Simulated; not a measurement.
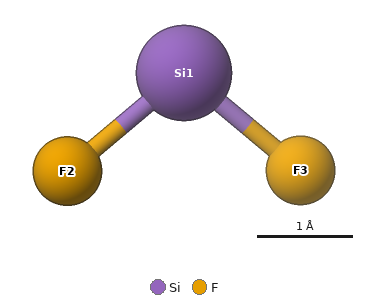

Figure 1. The input geometry (ball-and-stick view, seen on its broad side; atoms are numbered from 1 in the order of the input).

**Geometry relaxation, with input and output: SiF$_{2}$**

- system: SiF$_{2}$
- method: RKS PBE0-D4/def2-TZVP

Figures and captions count atoms from 1; the log counts them from 0 in places.

Input
```yaml
crystal:
  periodic: [false, false, false]
  atoms:
    - {symbol: Si, position_ang: [-0.650852, 1.576569, -1.153654]}
    - {symbol: F, position_ang: [-1.144326, 0.798154, -2.472668]}
    - {symbol: F, position_ang: [0.779920, 2.120104, -1.651727]}
basis:
  gaussian: {orbitals: def2-TZVP}
hamiltonian: {xc: pbe0, dispersion: d4}
relax: {f_tol: 0.005, max_steps: 200}
```

Hardware: 8 threads of Arm Neoverse V1, 23 GiB of memory available, shared host.

Run as:
```bash
dft run in.yaml --threads 8 --pin off --events-out ev --progress --plain --max-ram 19148MiB
```

Log
```
Functional definition: PBE0
  name "PBE0"
  cite "Adamo & Barone, J. Chem. Phys. 110, 6158 (1999) doi:10.1063/1.478522"
  cite "Perdew, Burke & Ernzerhof, Phys. Rev. Lett. 77, 3865 (1996) doi:10.1103/PhysRevLett.77.3865"
  parent pbe
  parameter a = 0.25
  parameter kappa = 0.804
  parameter beta = 0.06672455060314922
  exchange = (1 - a)*pbe_x(kappa = kappa, mu = beta*pi^2/3) + a*exact_x
  correlation = pbe_c(beta = beta)
580 factors; their error is unknown
mean field evaluation 1: about -13305.0062 eV, gradient 4.6e1 eV
mean field evaluation 2: about -13298.9089 eV, gradient 8.0e1 eV
mean field evaluation 4: about -13307.9439 eV, gradient 6.2e-1 eV
mean field evaluation 8: about -13308.0025 eV, gradient 3.2e-2 eV
mean field -13308.00249999 eV, -489.0600713865 hartree, gradient 2.9e-5 eV, S^2 0.000000; 0 other end points of the search recorded, 0 dependent functions left out
the calculation of the forces begins
reference -13308.00251800 eV, -489.0600720483 hartree; 16, 16 occupied and 83, 83 virtual orbitals, 580 factors
relax step   1: F+E_penalty+E_count = -13308.03230294 eV  Δ(F+E_penalty+E_count) = +0.000e0 eV  max|allowed force component| = 2.793e-1 eV/Å  Δτ_max = 0.0000 Å  (24 SCF iters, accepted)
these checks for a lower state are left out or cut short: starts, cluster_reference, orbital_swaps, neighbouring_geometries, increment
580 factors; their error is unknown
mean field evaluation 16: about -13307.9456 eV, gradient 1.4e-4 eV
mean field -13308.00372311 eV, -489.0601163353 hartree, gradient 2.4e-5 eV, S^2 0.000000; 0 other end points of the search recorded, 0 dependent functions left out
the calculation of the forces begins
reference -13308.00374112 eV, -489.0601169971 hartree; 16, 16 occupied and 83, 83 virtual orbitals, 580 factors
relax step   2: F+E_penalty+E_count = -13308.03353371 eV  Δ(F+E_penalty+E_count) = -1.231e-3 eV  max|allowed force component| = 1.777e-1 eV/Å  Δτ_max = 0.0024 Å  (27 SCF iters, accepted)
these checks for a lower state are left out or cut short: starts, cluster_reference, orbital_swaps, neighbouring_geometries, increment
580 factors; their error is unknown
mean field -13308.00445361 eV, -489.0601431806 hartree, gradient 2.2e-5 eV, S^2 0.000000; 0 other end points of the search recorded, 0 dependent functions left out
the calculation of the forces begins
reference -13308.00447161 eV, -489.0601438424 hartree; 16, 16 occupied and 83, 83 virtual orbitals, 580 factors
relax step   3: F+E_penalty+E_count = -13308.03427211 eV  Δ(F+E_penalty+E_count) = -7.384e-4 eV  max|allowed force component| = 1.705e-2 eV/Å  Δτ_max = 0.0042 Å  (27 SCF iters, accepted)
these checks for a lower state are left out or cut short: starts, cluster_reference, orbital_swaps, neighbouring_geometries, increment
580 factors; their error is unknown
mean field evaluation 32: about -13308.0045 eV, gradient 9.0e-2 eV
mean field -13308.00448700 eV, -489.0601444079 hartree, gradient 6.2e-6 eV, S^2 0.000000; 0 other end points of the search recorded, 0 dependent functions left out
the calculation of the forces begins
reference -13308.00450501 eV, -489.0601450696 hartree; 16, 16 occupied and 83, 83 virtual orbitals, 580 factors
relax step   4: F+E_penalty+E_count = -13308.03430716 eV  Δ(F+E_penalty+E_count) = -3.505e-5 eV  max|allowed force component| = 6.486e-3 eV/Å  Δτ_max = 0.0011 Å  (21 SCF iters, accepted)
these checks for a lower state are left out or cut short: starts, cluster_reference, orbital_swaps, neighbouring_geometries, increment
580 factors; their error is unknown
mean field -13308.00449282 eV, -489.0601446218 hartree, gradient 5.8e-5 eV, S^2 0.000000; 0 other end points of the search recorded, 0 dependent functions left out
the calculation of the forces begins
reference -13308.00451083 eV, -489.0601452836 hartree; 16, 16 occupied and 83, 83 virtual orbitals, 580 factors
relax step   5: F+E_penalty+E_count = -13308.03431444 eV  Δ(F+E_penalty+E_count) = -7.286e-6 eV  max|allowed force component| = 1.088e-4 eV/Å  Δτ_max = 0.0008 Å  (18 SCF iters, accepted)
```

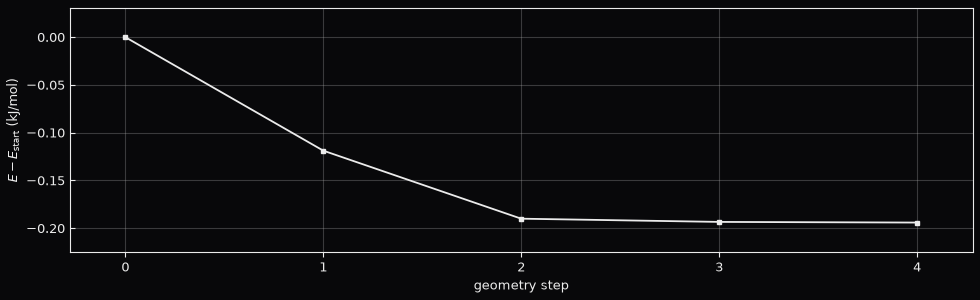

Figure 2. Progress of the relaxation, step by step (the first geometry is step 0 here and step 1 in the log). The largest moves after the best rigid fit, 0.006 Å, are those of F2 and F3. By element the largest moves are F 0.006 Å, Si 0.004 Å. Among the contacts that change: Si1–F2 1.609 → 1.601 Å. The energy falls by 0.19 kJ/mol in 4 geometry steps. Largest force component: 0.28 eV/Å at the start, 0.00011 eV/Å at the end. (Atoms are counted from 1 in the order of the input.)

```
580 factors; their error is unknown
mean field -13308.00449282 eV, -489.0601446218 hartree, gradient 5.8e-5 eV, S^2 0.000000; 1 other end points of the search recorded, 0 dependent functions left out
the calculation of the forces begins
reference -13308.00451083 eV, -489.0601452836 hartree; 16, 16 occupied and 83, 83 virtual orbitals, 580 factors
Total energy: -13308.03433245 eV, -489.0612412079 hartree
Atom 0 at    -0.648882     1.576184    -1.157198 Å, force    -0.000037     0.000013     0.000080 eV/Å
Atom 1 at    -1.141248     0.801111    -2.469229 Å, force     0.000109     0.000055    -0.000004 eV/Å
Atom 2 at     0.774872     2.117531    -1.651622 Å, force    -0.000072    -0.000068    -0.000077 eV/Å
Dipole moment:    -0.103003     0.025848     0.199776 e Å
```

Trajectory as extended XYZ (Å, eV, eV/Å), 5 frames, from step=1 to step=5
```
3
Properties=species:S:1:pos:R:3:forces:R:3 step=1 energy=-13308.03230
Si   -0.6509    1.5766   -1.1537    0.1527  -0.0316  -0.2793
F    -1.1443    0.7982   -2.4727    0.0780   0.1203   0.2014
F     0.7799    2.1201   -1.6517   -0.2307  -0.0886   0.0779
3
Properties=species:S:1:pos:R:3:forces:R:3 step=2 energy=-13308.03353
Si   -0.6502    1.5764   -1.1548    0.0974  -0.0200  -0.1777
F    -1.1429    0.7994   -2.4714    0.0465   0.0743   0.1267
F     0.7778    2.1189   -1.6519   -0.1439  -0.0543   0.0510
3
Properties=species:S:1:pos:R:3:forces:R:3 step=3 energy=-13308.03427
Si   -0.6482    1.5760   -1.1585   -0.0086   0.0023   0.0170
F    -1.1430    0.8002   -2.4692    0.0136   0.0052  -0.0046
F     0.7759    2.1186   -1.6504   -0.0050  -0.0075  -0.0124
3
Properties=species:S:1:pos:R:3:forces:R:3 step=4 energy=-13308.03431
Si   -0.6486    1.5761   -1.1577   -0.0018   0.0005   0.0036
F    -1.1420    0.8007   -2.4692    0.0065   0.0036   0.0006
F     0.7754    2.1180   -1.6511   -0.0047  -0.0041  -0.0042
3
Properties=species:S:1:pos:R:3:forces:R:3 step=5 energy=-13308.03431
Si   -0.6489    1.5762   -1.1572    0.0000   0.0000   0.0001
F    -1.1412    0.8011   -2.4692    0.0001   0.0001   0.0000
F     0.7749    2.1175   -1.6516   -0.0001  -0.0001  -0.0001
```

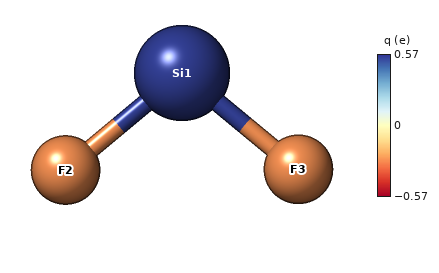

Figure 3. Mulliken charges, as the colour of each atom (ball-and-stick view, seen on its broad side; atoms are numbered from 1 in the order of the input; Mulliken charges depend strongly on the basis). By element: Si +0.54 and F −0.27 e.

Results in brief

```csv
quantity,value
outcome,converged
total energy,−13308.0343 eV
mean-field energy,−13308.0045 eV
dispersion energy,−0.0298 eV
SCF solution under orbital rotations,stable
largest force (length of the vector) at the end,under 0.001 eV/Å
dipole moment,1.09 D
wall time,1.8 s (CPU time 10 s)
peak memory,0.51 GiB
```
